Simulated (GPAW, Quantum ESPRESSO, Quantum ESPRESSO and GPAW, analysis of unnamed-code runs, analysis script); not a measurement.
## V_N in AlN (P6_3mc): one cell, two programs (Quantum ESPRESSO and GPAW)

Aim: the levels of V_N in AlN (P6_3mc) from two independent programs, on the same model: a cell of 72 host atoms with 1 N taken out. One script applies the same correction to both.

Method: two programs on one cell, in Quantum ESPRESSO and GPAW.

**1. Starting point**

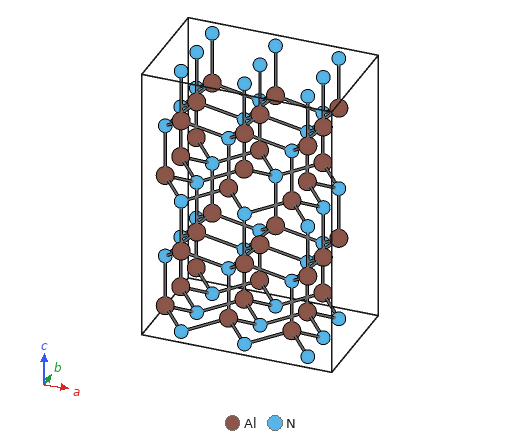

The starting structure, seen slightly off an axis (aluminium brown, nitrogen blue). Some periodic images of atoms are drawn too.

The cell holds 71 atoms: 36 Al and 35 N. Cell: a = 9.345 Å, b = 9.345 Å, c = 9.978 Å, α = 90.0°, β = 90.0°, γ = 120.0°. It derives from AlN (space group P6_3mc). Nearest the centre at fractional (0.556, 0.444, 0.440): Al57 at 1.89 Å, Al26 at 1.89 Å, Al34 at 1.89 Å, Al33 at 1.90 Å, N59 at 3.08 Å, N63 at 3.08 Å, N32 at 3.08 Å, N28 at 3.08 Å.

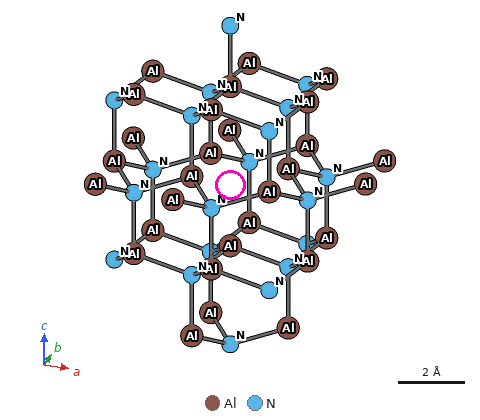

The atoms within 5 Å of the centre. A ring marks the centre wherever it is empty.

Coordinates:

```xyz
71
Lattice="9.3450 0.0000 0.0000 -4.6725 8.0930 0.0000 0.0000 0.0000 9.9778" Properties=species:S:1:pos:R:3 pbc="T T T"
Al    1.5575    0.8992    2.4901
Al    0.0000    1.7984    4.9845
N     1.5575    0.8992    4.3946
N     0.0000    1.7984    1.9002
Al    1.5575    0.8992    7.4790
Al    0.0000    1.7984    9.9734
N     1.5575    0.8992    9.3835
N     0.0000    1.7984    6.8891
Al    0.0000    3.5969    2.4901
Al   -1.5575    4.4961    4.9845
N     0.0000    3.5969    4.3946
N    -1.5575    4.4961    1.9002
Al    0.0000    3.5969    7.4790
Al   -1.5575    4.4961    9.9734
N     0.0000    3.5969    9.3835
N    -1.5575    4.4961    6.8891
Al   -1.5575    6.2945    2.4901
Al   -3.1150    7.1938    4.9845
N    -1.5575    6.2945    4.3946
N    -3.1150    7.1938    1.9002
Al   -1.5575    6.2945    7.4790
Al   -3.1150    7.1938    9.9734
N    -1.5575    6.2945    9.3835
N    -3.1150    7.1938    6.8891
Al    4.6725    0.8992    2.4901
Al    3.1150    1.7984    4.9845
N     4.6725    0.8992    4.3946
N     3.1150    1.7984    1.9002
Al    4.6725    0.8992    7.4790
Al    3.1150    1.7984    9.9734
N     4.6725    0.8992    9.3835
N     3.1150    1.7984    6.8891
Al    3.1150    3.5969    2.4901
Al    1.5575    4.4961    4.9845
N     1.5575    4.4961    1.9002
Al    3.1150    3.5969    7.4790
Al    1.5575    4.4961    9.9734
N     3.1150    3.5969    9.3835
N     1.5575    4.4961    6.8891
Al    1.5575    6.2945    2.4901
Al    0.0000    7.1938    4.9845
N     1.5575    6.2945    4.3946
N     0.0000    7.1938    1.9002
Al    1.5575    6.2945    7.4790
Al    0.0000    7.1938    9.9734
N     1.5575    6.2945    9.3835
N     0.0000    7.1938    6.8891
Al    7.7875    0.8992    2.4901
Al    6.2300    1.7984    4.9845
N     7.7875    0.8992    4.3946
N     6.2300    1.7984    1.9002
Al    7.7875    0.8992    7.4790
Al    6.2300    1.7984    9.9734
N     7.7875    0.8992    9.3835
N     6.2300    1.7984    6.8891
Al    6.2300    3.5969    2.4901
Al    4.6725    4.4961    4.9845
N     6.2300    3.5969    4.3946
N     4.6725    4.4961    1.9002
Al    6.2300    3.5969    7.4790
Al    4.6725    4.4961    9.9734
N     6.2300    3.5969    9.3835
N     4.6725    4.4961    6.8891
Al    4.6725    6.2945    2.4901
Al    3.1150    7.1938    4.9845
N     4.6725    6.2945    4.3946
N     3.1150    7.1938    1.9002
Al    4.6725    6.2945    7.4790
Al    3.1150    7.1938    9.9734
N     4.6725    6.2945    9.3835
N     3.1150    7.1938    6.8891
```

Known beforehand: the electronic dielectric constant, (4.51, 4.51, 4.73) along x, y and z, and the static one, (8.19, 8.19, 9.69) along x, y and z, from a response run on this crystal (DFPT, PBEsol, ph.x of Quantum ESPRESSO) at that run's own cell.

The cell's shortest repeat is 9.3 Å.

**2. Quantum ESPRESSO: the charge states**

Each charge needs its own total energy at its own relaxed structure. The first state starts from small random displacements of the atoms near the defect, and the others from the structure of a charge already relaxed. A uniform background keeps charged cells neutral.

Method: Quantum ESPRESSO plane-wave DFT, PBEsol, GBRV 1.5 PBEsol potentials. One state in full; the table below says how the others differ.

The input, pw.in:

```
&CONTROL
  calculation = 'relax'
  prefix = 'pwscf'
  outdir = './tmp'
  pseudo_dir = './pseudo'
  tprnfor = .true.
  disk_io = 'low'
  nstep = 70
  forc_conv_thr = 0.00078
  etot_conv_thr = 0.0001
/
&SYSTEM
  ibrav = 0
  nat = 71
  ntyp = 2
  ecutwfc = 40
  ecutrho = 324
  nbnd = 146
  occupations = 'smearing'
  smearing = 'fd'
  degauss = 0.00073499
  tot_charge = -1
  nosym = .true.
/
&ELECTRONS
  conv_thr = 7d-08
  electron_maxstep = 100
  mixing_beta = 0.5
/
&IONS
  ion_dynamics = 'bfgs'
/
ATOMIC_SPECIES
Al    26.9815 al_pbesol_v1.uspp.F.UPF
N     14.0070 n_pbesol_v1.2.uspp.F.UPF
CELL_PARAMETERS angstrom
   9.3449669907   -0.0000000009    0.0000000000
  -4.6724836458    8.0929788935    0.0000000000
   0.0000000000    0.0000000000    9.9778323650
ATOMIC_POSITIONS crystal
Al     0.2222222234    0.1111111100    0.2495607639
Al     0.1111111100    0.2222222234    0.4995607639
N      0.2283200742    0.1135510421    0.4398704211
[... 22 atom lines left out ...]
Al     0.4438832293    0.2268479324    0.5015072610
N      0.5519090733    0.1135666094    0.4398872837
N      0.4442766252    0.2262934616    0.1872851684
[... 4 atom lines left out ...]
Al     0.5568878174    0.4472801247    0.2451093889
Al     0.4419462839    0.5570213609    0.4957475925
[... 1 atom line left out ...]
Al     0.5592784636    0.4503587699    0.7483018619
[... 2 atom lines left out ...]
N      0.4477719300    0.5528417435    0.6914481481
[... 17 atom lines left out ...]
Al     0.7765141496    0.5533320056    0.5042339129
[... 1 atom line left out ...]
N      0.7756401334    0.5518998306    0.1944684978
[... 3 atom lines left out ...]
N      0.7802415039    0.5613766377    0.6888132129
[... 2 atom lines left out ...]
N      0.8879097103    0.7722897191    0.4388377803
[... 4 atom lines left out ...]
N      0.7777777767    0.8888888900    0.6904392361
K_POINTS crystal
1
0.25 0.25 0.25 1.0
```

The input, pp_potential.in:

```
&INPUTPP
  prefix = 'pwscf'
  outdir = './tmp'
  filplot = 'potential.dat'
  plot_num = 11
/
&PLOT
  nfile = 1
  filepp(1) = 'potential.dat'
  iflag = 3
  output_format = 6
  fileout = 'potential.cube'
/
```

Run with:

```
$ OMP_NUM_THREADS=1 mpirun -n 4 pw.x -in pw.in > pw.out
$ OMP_NUM_THREADS=1 mpirun -n 4 pp.x -in pp_potential.in > pp_potential.out
```

Output:

```text
[shortened: banners, details of potentials and solvers, and blank lines are left out]
     bravais-lattice index     =            0
     lattice parameter (alat)  =      17.6594  a.u.
     unit-cell volume          =    5092.3587 (a.u.)^3
     number of atoms/cell      =           71
     number of atomic types    =            2
     number of electrons       =       284.00
     number of Kohn-Sham states=          146
     kinetic-energy cutoff     =      40.0000  Ry
     charge density cutoff     =     324.0000  Ry
     scf convergence threshold =      7.0E-08
     mixing beta               =       0.5000
     number of iterations used =            8  plain     mixing
     energy convergence thresh.=      1.0E-04
     force convergence thresh. =      7.8E-04
     Exchange-correlation= SLA  PW   PSX  PSC
                           (   1   4  10   8   0   0   0)
     nstep                     =           70
     crystal axes: (cart. coord. in units of alat)
[...]
total energy              =    -949.75569702 Ry
     estimated scf accuracy    <          7.7E-10 Ry
     iteration #  7     ecut=    40.00 Ry     beta= 0.50
[...]
k = 0.2500 0.4330 0.2341 ( 21770 PWs)   bands (ev):
    -7.9814  -7.6813  -7.6071  -7.5081  -7.2488  -7.1322  -6.8214  -6.7858
[...]
the Fermi energy is    10.5664 ev
!    total energy              =    -949.75569702 Ry
     estimated scf accuracy    <          1.3E-10 Ry
[...]
convergence has been achieved in   7 iterations
     Forces acting on atoms (cartesian axes, Ry/au):
     atom    1 type  1   force =     0.00029357    0.00033151   -0.00005277
[...]
Total force =     0.003311     Total SCF correction =     0.000020
[...]
bfgs converged in  26 scf cycles and  25 bfgs steps
[...]
End of BFGS Geometry Optimization
     Final energy             =    -949.7556970152 Ry
[...]
ATOMIC_POSITIONS (crystal)
Al               0.2202253165        0.1076311732        0.2491357681
[...]
JOB DONE.
```

Elapsed: 20 min, on 4 MPI ranks of Arm Neoverse V1, shared host; peak memory 1.7 GiB.

The runs, on 4 MPI ranks of Arm Neoverse V1, shared host:

| charge | moment held (μB) | k-points | occupations | outcome | force calls | largest force component (eV/Å) | time |
| --- | --- | --- | --- | --- | --- | --- | --- |
| −1 | no spin | one point at (¼, ¼, ¼) | fixed | not converged | - | - | 6.1 min |
| −1 | no spin | one point at (¼, ¼, ¼) | 0.01 eV wide | converged | 26 | 0.019 | 20 min |
| +1 | no spin | one point at (¼, ¼, ¼) | fixed | converged | 16 | 0.018 | 11 min |
| +3 | no spin | one point at (¼, ¼, ¼) | fixed | converged | 18 | 0.019 | 13 min |
| +2 | 1 | one point at (¼, ¼, ¼) | fixed | converged | 16 | 0.019 | 23 min |
| 0 | 1 | one point at (¼, ¼, ¼) | fixed | converged | 15 | 0.014 | 21 min |

**3. GPAW: the charge states**

Each charge needs its own total energy at its own relaxed structure. GPAW starts from the structures that Quantum ESPRESSO relaxed in the same cell. A uniform background keeps charged cells neutral.

Method: GPAW plane-wave PAW DFT, PBEsol. One state in full; the table below says how the others differ.

The input, run.py:

```python
import numpy as np
from ase.io import read, write
from ase.parallel import parprint, world
from gpaw import GPAW, PW
from gpaw import setup_paths
from ase.optimize import BFGS

setup_paths.insert(0, '.')
atoms = read('POSCAR')
calc = GPAW(mode=PW(550),
            xc='PBEsol',
            kpts=[[0.25, 0.25, 0.25]],
            charge=-1,
            occupations={'name': 'fermi-dirac', 'width': 0.01},
            nbands=150,
            convergence={'density': 1e-05, 'forces': 0.001},
            maxiter=150,
            symmetry='off',
            txt='gpaw.txt')
atoms.calc = calc
opt = BFGS(atoms, trajectory='relax.traj', logfile='-')
done = opt.run(fmax=0.02, steps=80)
parprint('Converged:', done)
energy = atoms.get_potential_energy()
forces = atoms.get_forces()
parprint(f'Energy: {energy:.6f} eV, largest force {np.linalg.norm(forces, axis=1).max():.4f} eV/A')
calc.write('gs.gpw')
write('final.xyz', atoms)
for s in range(calc.get_number_of_spins()):
    parprint('Levels (eV), spin', s, calc.get_eigenvalues(kpt=0, spin=s)[-16:].round(3))
field = calc.get_electrostatic_potential()
if world.rank == 0:
    np.save('potential.npy', field)
field = calc.get_pseudo_density()
if world.rank == 0:
    np.save('density.npy', field)
```

The input, POSCAR:

```
Al N  Al N  Al N  Al N  Al N  Al N  Al N  Al N  Al N  Al N  Al N  Al N  Al N  Al N  Al N  Al N  Al N  Al N 
 1.0000000000000000
     9.3449669903622752   -0.0000000007526565    0.0000000000000000
    -4.6724836453524281    8.0929788937138198    0.0000000000000000
    -0.0000000000000000   -0.0000000000000000    9.9778323648025804
 Al  N   Al  N   Al  N   Al  N   Al  N   Al  N   Al  N   Al  N   Al  N   Al  N   Al  N   Al  N   Al  N   Al  N   Al  N   Al  N   Al  N   Al  N  
   2   2   2   2   2   2   2   2   2   2   2   2   2   2   2   2   2   1   2   2   2   2   2   2   2   2   2   2   2   2   2   2   2   2   2   2
Direct
  0.2202253164785865  0.1076311732160173  0.2491357680894173
  0.1132727569209492  0.2238498978594765  0.4988277512886388
[... 8 atom lines left out ...]
  0.2314583282917432  0.4483718990812426  0.4440672165362066
[... 14 atom lines left out ...]
  0.4460930444319443  0.2319651096368148  0.4806202284875913
  0.5547543897541247  0.1098937237676529  0.4392025725387695
[... 4 atom lines left out ...]
  0.4479920480198860  0.2292025255246898  0.6799270033050558
  0.5401165941415800  0.4210780289298660  0.2554623861319428
  0.4692015181015773  0.5627148908876494  0.5047015888514566
  0.4454259507885460  0.5514855965099014  0.1916231359266035
  0.5598152052050919  0.4506015053280689  0.7445724465054157
[... 2 atom lines left out ...]
  0.4429631564268580  0.5590740765558869  0.6964269203335792
[... 17 atom lines left out ...]
  0.7665679421533085  0.5671352275053226  0.5085516795455978
  0.8824749452660692  0.4491533309800039  0.4439291227590867
  0.7690128483581696  0.5497798301312162  0.1938015354297453
[... 11 atom lines left out ...]
  0.7790921317642540  0.8901226020698628  0.6917817601488833
```

Run with:

```
$ gpaw-setup -f PBEsol Al N
$ OMP_NUM_THREADS=1 mpirun -n 4 gpaw python run.py > stdout
```

Output:

```text
[shortened: banners, details of potentials and solvers, and blank lines are left out]
Input parameters:
  mode=PW(ecut=550.0),
  charge=-1,
  convergence={'density': 1e-05, 'forces': 0.001},
  kpts=KPoints(kpts=array([[0.25, 0.25, 0.25]])),
  maxiter=150,
  nbands=150,
  occupations=Occupations(name='fermi-dirac', width=0.01),
  symmetry=Symmetry(point_group=False, time_reversal=False),
  xc=XC(name='PBEsol')
Atoms  # Å, Bohr magnetons
|    | symbol |         x |        y |         z |    initial magnetic moments |
|  0 |     Al |  1.555093 | 0.871057 |  2.485835 | ( 0.0000,  0.0000,  0.0000) |
[...]
Unit cell  # Å
| periodic |         x |         y |        z |  lengths |     angles |
|      yes |  9.344967 | -0.000000 | 0.000000 | 9.344967 |  90.000000 |
|      yes | -4.672484 |  8.092979 | 0.000000 | 9.344967 |  90.000000 |
|      yes | -0.000000 | -0.000000 | 9.977832 | 9.977832 | 120.000001 |
Number of symmetries: 1
[...]
Fermi level: 9.352
[...]
| band index |      eig [eV] | occ [0-2] |
|          0 |        -8.932 |     2.000 |
[...]
Gap: 0.924 eV
[...]
Forces  # eV/Ang
|        x |        y |        z |
|  0.00286 |  0.01231 | -0.00532 |  # Al   0
[...]
SCF iterations
|iter     | |      energy | eigst |  dens |force |
[...]
Converged in 7 steps
[...]
Energy contributions relative to reference atoms: (reference = -288903.551307)
Energy contributions:
  Kinetic:         562.244967
  Coulomb:        -455.295520
  Zero:             -1.784534
  External:          0.000000
  Xc:             -633.177396
  Entropy:          -0.000000
[...]
Free energy:    -528.012482
  Extrapolated:   -528.012482
[...]
Fermi level: 9.352
[...]
| band index |      eig [eV] | occ [0-2] |
|          0 |        -8.930 |     2.000 |
[...]
Gap: 0.932 eV
[...]
Forces  # eV/Ang
|        x |        y |        z |
|  0.00373 | -0.00071 |  0.00010 |  # Al   0
[key lines of the parts left out:]
dipole moment: (-2.457086, -4.237717, 75.971432)  # |e|*Ang
```

The runs, on 4 MPI ranks of Arm Neoverse V1, shared host:

| charge | moment held (μB) | k-points | occupations | outcome | force calls | largest force component (eV/Å) |
| --- | --- | --- | --- | --- | --- | --- |
| −1 | no spin | one point at (¼, ¼, ¼) | 0.01 eV wide | converged | 6 | 0.011 |
| +1 | no spin | one point at (¼, ¼, ¼) | 0.001 eV wide | converged | 4 | 0.017 |
| +3 | no spin | one point at (¼, ¼, ¼) | 0.001 eV wide | converged | 5 | 0.013 |
| +2 | 1 | one point at (¼, ¼, ¼) | 0.001 eV wide | converged | 4 | 0.017 |
| 0 | 1 | one point at (¼, ¼, ¼) | 0.001 eV wide | converged | 3 | 0.015 |

**4. Corrections**

A charged cell interacts with its periodic copies and the background. The energy of a point charge, screened by the host's static dielectric constant, removes the leading part. The potential at far atoms (Gaussian weight of 0.7 Å), less the host's and less the model's, gives a shift, which enters times the charge. Each program has its own host run, band edges and elemental references.

Quantum ESPRESSO, by state, in eV:

| charge | moment (μB) | energy over the host, electrons at the valence top | point-charge term | shift at far sites | its spread | correction |
| --- | --- | --- | --- | --- | --- | --- |
| −1 | 0 | 282.777 | 0.261 | -0.052 | 0.036 | 0.313 |
| +1 | 0 | 276.125 | 0.261 | -0.130 | 0.023 | 0.131 |
| +3 | 0 | 274.569 | 2.348 | -0.298 | 0.127 | 1.454 |
| +2 | 1 | 275.474 | 1.044 | -0.207 | 0.064 | 0.630 |
| 0 | 1 | 279.438 | 0.000 | -0.088 | 0.017 | 0.000 |

GPAW, by state, in eV:

| charge | moment (μB) | energy over the host, electrons at the valence top | point-charge term | shift at far sites | its spread | correction |
| --- | --- | --- | --- | --- | --- | --- |
| −1 | 0 | 17.663 | 0.261 | -0.040 | 0.038 | 0.301 |
| +1 | 0 | 11.030 | 0.261 | -0.119 | 0.022 | 0.142 |
| +3 | 0 | 9.527 | 2.348 | -0.291 | 0.125 | 1.475 |
| +2 | 1 | 10.408 | 1.044 | -0.198 | 0.063 | 0.648 |
| 0 | 1 | 14.332 | 0.000 | -0.078 | 0.017 | 0.000 |

**5. Side by side**

Gap and levels in eV, each from its own valence top; in brackets without the correction:

| program | gap | (+3/+2) | (+2/+1) | (+1/0) | (0/−1) |
| --- | --- | --- | --- | --- | --- |
| Quantum ESPRESSO | 4.075 | 0.081 (0.905) | 0.152 (0.651) | 3.182 (3.313) | 3.651 (3.338) |
| GPAW | 4.046 | 0.055 (0.881) | 0.117 (0.622) | 3.160 (3.302) | 3.632 (3.331) |

Formation energies in eV, Fermi level at the valence top, the exchanged atoms taken from or given to their elements:

| charge | Quantum ESPRESSO | GPAW | difference |
| --- | --- | --- | --- |
| +3 | 2.721 | 2.647 | -0.074 |
| +2 | 2.803 | 2.701 | -0.102 |
| +1 | 2.955 | 2.818 | -0.137 |
| 0 | 6.137 | 5.977 | -0.160 |
| −1 | 9.788 | 9.609 | -0.179 |

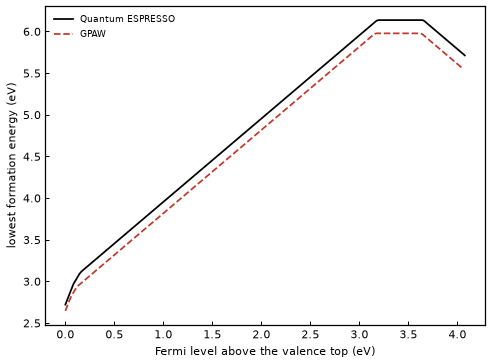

Lowest formation energy against the Fermi level, by program.

**6. What came out**

| Quantity | Value |
| --- | --- |
| difference in the gap | 0.029 eV |
| largest difference in a level | 0.035 eV |
| largest difference in a formation energy | 0.179 eV |

In words: The corrected levels differ by at most 0.035 eV, at (+2/+1), the gaps by 0.029 eV and the formation energies by 0.179 eV. Quantum ESPRESSO gives (+1/0) at 3.18 and (0/−1) at 3.65 eV above the valence top and, in doubt (see the remarks), (+3/+2) at 0.08 and (+2/+1) at 0.15 eV, in a gap of 4.08 eV (charges −1 to +3 were run). GPAW gives (+1/0) at 3.16 and (0/−1) at 3.63 eV above the valence top and, in doubt (see the remarks), (+3/+2) at 0.05 and (+2/+1) at 0.12 eV, in a gap of 4.05 eV (charges −1 to +3 were run). From the first structures the second relaxations gained at most 0.002 eV. The remarks that follow take the numbers of Quantum ESPRESSO. (+3/+2) lies within 0.15 eV of a band edge, inside the error of the method. At this k-point the host supercell misses the unit cell's energy on a dense mesh by 0.016 eV an atom, so the levels may move on a mesh. The largest move off an ideal site is 0.1 Å at charge +1 and 0.6 Å at +3; each charge was relaxed from one start, so a lower structure may have been missed. The potential shift scatters over the far sites; times the charge that is up to 0.38 eV, a measure of how far the corrections hold. Under Al-rich conditions the lowest formation energy of the charges run is negative for Fermi levels from 0.00 to 0.09 eV. The elemental reference is the N2 molecule, taken at 0 K, with no correction of the binding and no zero-point energy. Core time for the states listed: 6.3 h with Quantum ESPRESSO, the first from displaced ideal sites and the others chained to it, on shared hosts. Agreement tests the programs, not the model: both share the functional, the cell, the sampling and the correction. Limits: one k-point off the zone centre stands for the whole zone; PBEsol makes the gap too small and tends to spread out bound carriers.

[Logs are printed without paths, hosts, clocks, repeated set-up lines and the standing remarks that a program may print on its own settings, such as how far it seeks lower states.]

[Hosts, paths, dates, database ids (printed as entryN), source tags and the programs' standing remarks are cut or masked in the printed files.]

[Where a table of states has a column of steps, it counts the stored structures, which are thinned; the runs took as many ionic steps or more.]

[For some hosts the program warned that the k-mesh of the response run may be too coarse for force constants and the static dielectric constant; such warnings are not shown here.]

[This study's Quantum ESPRESSO runs used version 7.5.]
